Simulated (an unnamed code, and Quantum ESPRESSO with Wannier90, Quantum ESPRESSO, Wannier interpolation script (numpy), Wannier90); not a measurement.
# BaZn in the unnamed code and in Quantum ESPRESSO with Wannier90

Aim: run one cell of BaZn through two programs and see how far the Hall conductivities agree.

Program: unnamed code, and Quantum ESPRESSO with Wannier90. Level of theory: PBEsol, plane waves, spinors with spin–orbit coupling; Wannier interpolation. Results are calculated unless marked as measured.

### 1. Set-up

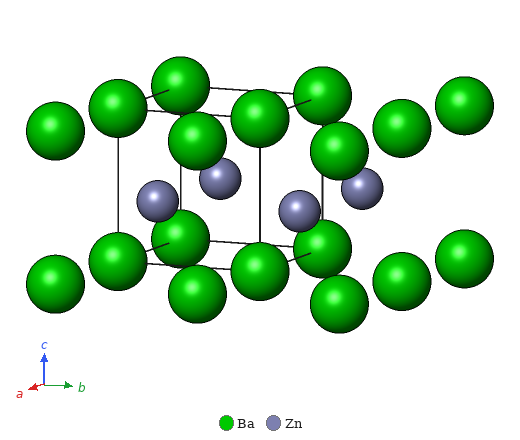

Start, viewed slightly off an axis; barium green, zinc blue. 2×2×1 cells are drawn. Some periodic images of atoms are drawn too.

The cell is taken from the Materials Project. The cell comes from a database of computed structures and need not be a phase that has been made.

### 2. Self-consistent run, the unnamed code

A spin Hall current needs spin–orbit coupling here, so the states are spinors from the start. The run fixes the density and the energy scale for the windows of the Wannier step. A path through the zone is solved too, as a test for the model.

The input, input.yaml:

```yaml
crystal:
  lattice:
    - [4.07851334, 0.0, 0.0]
    - [0.0, 4.07851334, 0.0]
    - [0.0, 0.0, 4.07851334]
  atoms:
    - { symbol: Ba, position: [0.0, 0.0, 0.0] }
    - { symbol: Zn, position: [0.5, 0.5, 0.5] }
kpoints:
  mp_grid: { grid: [5, 5, 5] }
  band_path:
    path:
      - [0.0, 0.0, 0.0]
      - [0.0, 0.5, 0.0]
      - [0.5, 0.5, 0.0]
      - [0.0, 0.0, 0.0]
      - [0.5, 0.5, 0.5]
      - [0.0, 0.5, 0.0]
    npoints: 15
scf:
  occupations: { method: fermi_dirac, width: 0.05 }
  n_extra_bands: 24
  max_iter: 120
hamiltonian:
  xc: pbesol
magnetization:
  noncollinear: true
  spin_orbit: true
output:
  write_bands: true
  eigenvalues: true
checkpoint:
  write: ck
```

The run is started by

```
$ dft run input.yaml --threads 2 --pin off --max-ram 6144MiB --backend cpu --events-out ev --progress --plain --runs-dir out
```

Numbers of over 12 decimals in the logs are rounded to 6 here.

Output:

```text
scf.n_extra_bands = 24 over 22 filled bands (N_el = 22.0): the run solves 46 bands
Engine: dft, aarch64-unknown-linux-gnu
Pseudopotentials: kind: paw_fr
Pseudopotential: Ba, paw_fr, valence charge 10, recommended cutoff 420 eV (normal), Ba.paw#standard-fr
Pseudopotential: Zn, paw_fr, valence charge 12, recommended cutoff 420 eV (normal), Zn.paw#standard-fr
Functional definition: PBEsol
[...]
k-point 0: bands = [... 18 lower, 2.3568, 2.3568, 8.2104, 8.2104, 8.2104, 8.2104, 11.0709, 11.0709, ... 20 higher]
  k-point 1: bands = [... 18 lower, 2.8514, 2.8514, 7.9462, 7.9462, 8.3808, 8.3808, 10.2594, 10.2594, ... 20 higher]
  k-point 2: bands = [... 18 lower, 4.0144, 4.0144, 6.2953, 6.2953, 8.7249, 8.7249, 9.4299, 9.4299, ... 20 higher]
  k-point 9: bands = [... 18 lower, 4.8957, 4.8957, 6.7546, 6.7546, 6.7776, 6.7776, 7.9936, 7.9936, ... 20 higher]
[key lines of the parts left out:]
SCF converged after 9 iterations
Magnetization: |M| = 0.0000 μB,  M = (+0.0000, +0.0000, +0.0000) μB
Free energy (F): -9148.480123 eV
Fermi energy:    7.703078 eV
```

Run time: 16 s. Hardware: 2 threads of Arm Neoverse V2, shared host; peak memory 0.55 GiB.

Read from the output:

* Fermi energy: 7.703 eV

The run, held to time reversal, converged; its Fermi energy lies at 7.70 eV on this program's zero.

### 3. Overlaps and projections

Hall sums need up to millions of k-points, far too many to solve directly. Wannier functions carry the Hamiltonian from a coarse mesh to any point. States in the frozen window are kept exactly on the mesh, and the wide outer window gives the s and p orbitals states to project on.

Trial orbitals: Ba 6s, Ba 6p, Ba 5d, Zn 4s, Zn 4p and Zn 3d (36 spinor functions). The windows are counted from the Fermi energy of the run before: outer to 23.7 eV above it, frozen to 3.0 eV.

input.yaml, the sections that differ from step 2:

```yaml
kpoints:
  mp_grid: { grid: [5, 5, 5] }
checkpoint:
  read: ck
output:
  wannier:
    kmesh: [4, 4, 4]
    projections:
      - { species: Ba, l: s, shell: 6 }
      - { species: Ba, l: p, shell: 6 }
      - { species: Ba, l: d, shell: 5 }
      - { species: Zn, l: s, shell: 4 }
      - { species: Zn, l: p, shell: 4 }
      - { species: Zn, l: d, shell: 3 }
    seedname: w
    disentanglement:
      window: [0.37, 31.44]
      frozen_window: [0.37, 10.7]
      conv_tol: 1.0e-07
      mix: 1.0
    minimise: true
    conv_tol: 1.0e-05
    max_iter: 1500
    write_tb: true
# crystal, scf, hamiltonian, magnetization: as in step 2
```

Output:

```text
Ba: the file doesn't list 5d, so it is added from the neutral free atom; the dataset's partial waves leave at most 2.6e-5 of an orbital's norm unspanned inside its sphere
Ba: the file doesn't list 6p, so it is added from the neutral free atom; the dataset's partial waves leave at most 7.6e-5 of an orbital's norm unspanned inside its sphere
[...]
WARN: <dir> 1746 periodic images of 1384 elements of H(R) lie 4.88e-4 to 1.95e-3 Å beyond their element's nearest image, near the 9.77e-4 Å window within which an element is shared among its images; whether they share it moves the interpolated H(k) by 5.0e-2 eV (Frobenius norm, root mean square over the Brillouin zone); at the model's own mesh points H(k) does not change
[key lines of the parts left out:]
SCF converged after 3 iterations
Magnetization: |M| = 0.0000 μB,  M = (+0.0000, +0.0000, +0.0000) μB
Free energy (F): -9148.480123 eV
Fermi energy:    7.703075 eV
```

The job ended after 37 s (2 threads; peak memory 0.85 GiB; 70 s of CPU time).

Read from the output:

```yaml
gauge_invariant_spread: 50.03 Å²
total_spread: 63.43 Å²
line_searches_of_the_spread: 67
subspace_iterations: 73
mean_miss_of_frozen_states_between_mesh_points: 0.007232 eV
```

The run warns that some states missed the solver's threshold; the test on the path below shows whether that reached the model.

### 4. Interpolation on dense meshes

Now the model is summed over the zone. Several meshes show the convergence; the finer ones use the symmetry of the state to skip equivalent points.

A script picks the subspace from the projections, lowers the spread by a short descent, and takes spin and orbital operators from the orthonormalised projections. Pairs of states closer than 0.02 eV are damped in the spin and orbital sums (the key broadening serves the optics alone). Meshes are rounded to multiples of the Wannier mesh, and the results are averaged over the point group, which imposes its zeros and equalities. The tops of the windows are set anew from the energies on the Wannier mesh. 

The input, berry.in:

```
seed = w
model = projections
fermi_energy = 7.70308
temperature = 300
threads = 2
electrons = 14
meshes = 24 24 24  52 52 52  76 76 76
reduce_mesh = true
outer_window = 0.37 28.39
frozen_window = 0.37 10.70
subspace_iterations = 15
spread_steps = 150
start = atomic
broadening = 0.2
bands_file = bands.tsv
path = 0 0 0  0 0.5 0  0.5 0.5 0  0 0 0  0.5 0.5 0.5  0 0.5 0
check_window = 1.5
```

The run is started by

```
$ python berry.py berry.in
```

Output:

```text
Wannier interpolation of Berry-phase quantities

 bands 88, functions 36, k-points 64 (4 4 4), neighbours 6
 states in the outer window: 64 to 78; frozen: 16 to 22
 subspace: Omega_I = 53.1596 A^2 after 15 iterations; least singular value of the projections 4.51e-02; spread descent 39 steps; share on the trial orbitals 0.9896
 total spread 82.5889 A^2
   n      centre (A)                     spread (A^2)
   1    0.0000    0.0000    0.0000     3.3447
   2    0.0000    0.0000    0.0000     3.3447
   3    0.0000    0.0000    0.0000     4.6711
   4    0.0000    0.0000    0.0000     4.6711
   5    0.0000    0.0000    0.0000     4.6716
   6    0.0000    0.0000    0.0000     4.6716
[...]
sums are averaged over 96 operations of the point group (48 with time reversal)
 Fermi level of the model for 14 electrons at 300 K: 7.6364 eV (-67 meV from the typed one)

 bands on the path within 1.5 eV of the Fermi level: miss against the run's own, r.m.s. 35.0 meV, largest 159 meV (660 levels)
 model ready after 9 s

 anomalous Hall conductivity at the Fermi level (S/cm)
   mesh            T = 0: yz          zx          xy    |  T: yz          zx          xy       seconds   points summed
   24   24   24          0.0         0.0         0.0  |         0.0         0.0         0.0      15.9     13824
   52   52   52          0.0         0.0         0.0  |         0.0         0.0         0.0       6.3      5376
   76   76   76          0.0         0.0         0.0  |         0.0         0.0         0.0      16.1     14080
 mesh 24 24 24: spin Hall z:xy x:yz y:zx     325.9     325.9     325.9; orbital    1785.2    1785.2    1785.2; Nernst   0.000   0.000   0.000
 mesh 52 52 52: spin Hall z:xy x:yz y:zx     327.0     327.0     327.0; orbital    1782.0    1782.0    1782.0; Nernst   0.000   0.000   0.000
 mesh 76 76 76: spin Hall z:xy x:yz y:zx     325.5     325.5     325.5; orbital    1782.5    1782.5    1782.5; Nernst   0.000   0.000   0.000
 largest part removed by the averaging on the shifted mesh 24 24 24 (noise of model and mesh): ahc 0, shc 15, ohc 10

 at the Fermi level, T = 300 K: states below 14.001, density of states 1.469 /eV a cell
[...]
plasma energies xx yy zz (eV):    4.753    4.753    4.753
[...]
spin Hall conductivity ((hbar/e) S/cm); rows current, columns field
   x         0.0        0.0        0.0
             0.0        0.0      325.5
             0.0     -325.5        0.0
   y         0.0        0.0     -325.5
             0.0        0.0        0.0
           325.5        0.0        0.0
   z         0.0      325.5        0.0
          -325.5        0.0        0.0
             0.0        0.0        0.0
 orbital (atom-centred) Hall conductivity ((hbar/e) S/cm); rows current, columns field
   x         0.0        0.0        0.0
             0.0        0.0     1782.5
             0.0    -1782.5        0.0
   y         0.0        0.0    -1782.5
             0.0        0.0        0.0
          1782.5        0.0        0.0
   z         0.0     1782.5        0.0
         -1782.5        0.0        0.0
             0.0        0.0        0.0
[...]
done after 47 s
```

It took 47 s on 2 threads; peak memory 0.34 GiB.

Counting electrons on the dense mesh moves the Fermi energy by -67 meV from the typed one; the mesh and smearing of the self-consistent run and the miss of the model all enter. All sums of the script use the moved value.

The model follows the run's bands within 1.5 eV of the Fermi energy to 35 meV r.m.s. and 159 meV at worst, inside the 50 and 400 meV that were set as limits.

On the meshes from coarse to fine the spin Hall component z:xy at 300 K reads 326, 327 and 326 (hbar/e) S/cm. The last step changes it by under 1 %, so at the Fermi energy the sum has settled for this model.

T = 300 K, mesh [76, 76, 76]. Table of spin Hall conductivity, z:xy = x:yz = y:zx by shift of the Fermi energy, zero at the neutral filling:

```tsv
shift of the Fermi energy (eV)	spin Hall conductivity, z:xy = x:yz = y:zx ((hbar/e) S/cm)
-1.4	3.30
-1.2	7.00
-1.0	6.7
-0.8	17.9
-0.6	33.9
-0.4	190
-0.2	314
0.0	326
0.2	348
0.4	406
0.6	593
0.8	35.6
1.0	-39.6
1.2	-51.4
1.4	-163
```

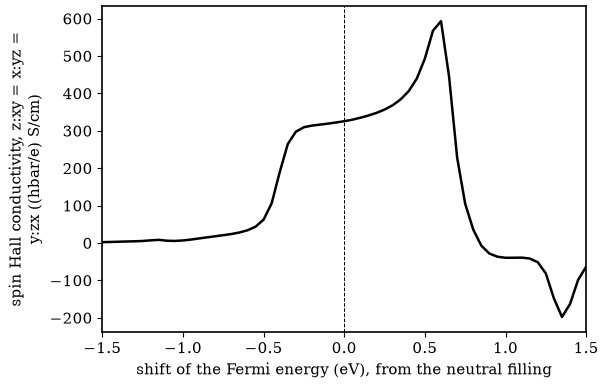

Spin Hall conductivity, z:xy = x:yz = y:zx against shift of the Fermi energy.

### 5. The state with spin–orbit coupling, Quantum ESPRESSO

The second program starts from the same cell.

The input, scf.in:

```
&control
  calculation = 'scf', prefix = 'w', outdir = './tmp', pseudo_dir = './pseudo'
/
&system
  ibrav = 0, nat = 2, ntyp = 2
  ecutwfc = 85
  occupations = 'smearing', smearing = 'fd', degauss = 0.003675
  nbnd = 55
  noncolin = .true., lspinorb = .true.
/
&electrons
  conv_thr = 1e-09, mixing_beta = 0.4, mixing_mode = 'plain', electron_maxstep = 100
/
CELL_PARAMETERS angstrom
 4.07851334 0.00000000 0.00000000
 0.00000000 4.07851334 0.00000000
 0.00000000 0.00000000 4.07851334
ATOMIC_SPECIES
 Ba 1.0 Ba.upf
 Zn 1.0 Zn.upf
ATOMIC_POSITIONS crystal
 Ba 0.00000000 0.00000000 0.00000000
 Zn 0.50000000 0.50000000 0.50000000
K_POINTS automatic
 4 4 4 0 0 0
```

The run is started by

```
$ OMP_NUM_THREADS=1 mpirun -n 2 pw.x -nk 2 -in scf.in > scf.out
```

Output:

```text
[excerpt: banner, timings and solver notes left out]
Program PWSCF v.7.5 starts
     bravais-lattice index     =            0
     lattice parameter (alat)  =       7.7073  a.u.
     unit-cell volume          =     457.8279 (a.u.)^3
     number of atoms/cell      =            2
     number of atomic types    =            2
     number of electrons       =        30.00
     number of Kohn-Sham states=           55
[...]
Called by electrons:
     Called by c_bands:
     Called by *egterg:
     Called by h_psi:
     General routines
     Parallel routines
=------------------------------------------------------------------------------=
   JOB DONE.
=------------------------------------------------------------------------------=
=------------------------------------------------------------------------------=
   JOB DONE.
=------------------------------------------------------------------------------=
[key lines of the parts left out:]
!    total energy              =    -474.01499071 Ry
the Fermi energy is     8.5106 ev
convergence has been achieved in  10 iterations
```

This step gave:

```
Fermi energy : 8.511 eV
```

The run, held to time reversal, converged; its Fermi energy lies at 8.51 eV on this program's zero.

### 6. Non-self-consistent run

This interface needs every point of a uniform mesh, without symmetry, and many empty states for the outer window.

The input, nscf.in:

```
&control
  calculation = 'nscf', prefix = 'w', outdir = './tmp', pseudo_dir = './pseudo', verbosity = 'low'
/
&system
  ibrav = 0, nat = 2, ntyp = 2
  ecutwfc = 85
  occupations = 'smearing', smearing = 'fd', degauss = 0.003675
  nbnd = 90
  noncolin = .true., lspinorb = .true.
  nosym = .true., noinv = .true.
/
&electrons
  conv_thr = 1e-09, mixing_beta = 0.4, mixing_mode = 'plain', electron_maxstep = 100, diago_full_acc = .true.
/
CELL_PARAMETERS angstrom
 4.07851334 0.00000000 0.00000000
 0.00000000 4.07851334 0.00000000
 0.00000000 0.00000000 4.07851334
ATOMIC_SPECIES
 Ba 1.0 Ba.upf
 Zn 1.0 Zn.upf
ATOMIC_POSITIONS crystal
 Ba 0.00000000 0.00000000 0.00000000
 Zn 0.50000000 0.50000000 0.50000000
K_POINTS crystal
64
 0.0000000000 0.0000000000 0.0000000000 0.01562500
 0.0000000000 0.0000000000 0.2500000000 0.01562500
 0.0000000000 0.0000000000 0.5000000000 0.01562500
 ... (the rest of the uniform mesh)
```

The run is started by

```
$ OMP_NUM_THREADS=1 mpirun -n 2 pw.x -nk 2 -in nscf.in > nscf.out
```

Output:

```text
[excerpt: banner, timings and solver notes left out]
[banner, memory and clock lines left out]
     bravais-lattice index     =            0
     lattice parameter (alat)  =       7.7073  a.u.
     unit-cell volume          =     457.8279 (a.u.)^3
     number of atoms/cell      =            2
     number of atomic types    =            2
     number of electrons       =        30.00
     number of Kohn-Sham states=           90
     kinetic-energy cutoff     =      85.0000  Ry
     charge density cutoff     =     340.0000  Ry
[...]
21.9633  21.9633  23.5225  23.5225  23.5288  23.5288  24.4633  24.4633
    25.6130  25.6130  27.0448  27.0448  27.1511  27.1511  28.3974  28.3974
    29.3121  29.3121  29.3150  29.3150  31.2096  31.2096  31.2714  31.2714
    32.1324  32.1324  32.7052  32.7052  32.7169  32.7169  33.1737  33.1737
    35.5125  35.5125
     the Fermi energy is     8.5106 ev
     (compare with:     8.5106 eV, computed in scf)
     XML data file, pseudopotentials, collected wavefunctions
```

### 7. Overlaps, projections and spin matrices

Overlaps between neighbouring points give spreads and the position operator; the spin matrices serve the spin current.

The input, pw2wan.in:

```
&inputpp
  outdir = './tmp', prefix = 'w', seedname = 'w'
  write_mmn = .true., write_amn = .true., write_spn = .true., spn_formatted = .true.
/
```

The run is started by

```
$ OMP_NUM_THREADS=1 mpirun -n 2 pw2wannier90.x -in pw2wan.in > pw2wannier90.out
```

Output:

```text
[excerpt: banner, timings and solver notes left out]
[banner, memory and clock lines left out]
     Reading nscf_save data
     ./tmp/w.save/
     IMPORTANT: XC functional enforced from input :
     Exchange-correlation= PBESOL
                           (   1   4  10   8   0   0   0)
     Any further DFT definition will be discarded
     Please, verify this is what you really want
     Reading collected, re-writing distributed wavefunctions
      Spin CASE ( non-collinear )
  Wannier mode is: standalone
  -----------------
  *** Reading nnkp
  -----------------
[...]
0.000000    0.000000    0.000000  1  1  1    1.000000
[... cut ...]
  *** Compute  A projections
  Number of local k points =       64
  AMN calculated
  ---------------
  *** Compute  M
  ---------------
  Number of local k points =       64
  MMN calculated
  ------------------
  *** Compute  Spin
  ------------------
  Number of local k points =       64
  SPIN calculated
  *** Orbital terms are not computed
  *** SHC terms are not computed
  ----------------
  *** Write bands
  ----------------
  *** Plot info is not printed
  *** Parity info is not printed
  ------------
  *** Stop pp
  ------------
     Internal routines:
     Internal routines:
```

### 8. Subspace and localisation

Wannier90 first disentangles the subspace, then fixes the gauge.

The input, w.win:

```
num_wann = 36
num_bands = 74
exclude_bands = 1-16
dis_win_max = 33.06
dis_froz_max = 11.51
dis_num_iter = 200
dis_conv_tol = 1e-7
dis_mix_ratio = 0.8
num_iter = 200
conv_tol = 1e-6
conv_window = 4
num_print_cycles = 50
guiding_centres = true
spinors = true
spn_formatted = true
write_u_matrices = true
begin projections
f=0.000000,0.000000,0.000000:s;p;d
f=0.500000,0.500000,0.500000:s;p;d
end projections
begin unit_cell_cart
ang
 4.07851334 0.00000000 0.00000000
 0.00000000 4.07851334 0.00000000
 0.00000000 0.00000000 4.07851334
end unit_cell_cart
begin atoms_frac
Ba 0.00000000 0.00000000 0.00000000
Zn 0.50000000 0.50000000 0.50000000
end atoms_frac
mp_grid = 4 4 4
begin kpoints
 0.0000000000 0.0000000000 0.0000000000
 0.0000000000 0.0000000000 0.2500000000
 0.0000000000 0.0000000000 0.5000000000
 ... (the rest of the uniform mesh)
end kpoints
```

The run is started by

```
$ OMP_NUM_THREADS=1 mpirun -n 2 wannier90.x w > wannier90.out
```

Output:

```text
[excerpt: banners, tables of k-points and intermediate centres left out]
                                    SYSTEM
                                    ------
                              Lattice Vectors (Ang)
                    a_1     4.078513   0.000000   0.000000
                    a_2     0.000000   4.078513   0.000000
                    a_3     0.000000   0.000000   4.078513
                   Unit Cell Volume:      67.84310  (Ang^3)
                        Reciprocal-Space Vectors (Ang^-1)
                    b_1     1.540558   0.000000   0.000000
[...]
 All done: wannier90 exiting
```

Read from the output:

```
gauge-invariant spread : 47.66 Å²
diagonal spread        : 0.003869 Å²
off-diagonal spread    : 12.21 Å²
total spread           : 59.88 Å²
```

Interpolated by postw90 (geninterp) along a path through the zone, the model misses the run's bands near the Fermi energy by 24 meV r.m.s. (86 meV at most).

(Part 1 of 2 ends here.)

[Logs and program files are shortened in this print: banners, set-up blocks, solver, clock and traceback lines can be left out without a mark of their own.]

[Logs are printed without paths, hosts, clocks, repeated set-up lines and the standing remarks that a program may print on its own settings, such as how far it seeks lower states.]

[Hosts, paths, dates, database ids (printed as entryN), source tags and the programs' standing remarks are cut or masked in the printed files.]

[Where a cell is said to come from a database of computed structures, the database is the Materials Project.]

[Lattice constants of own cells that a recipe calls measured were typed without a cited source.]
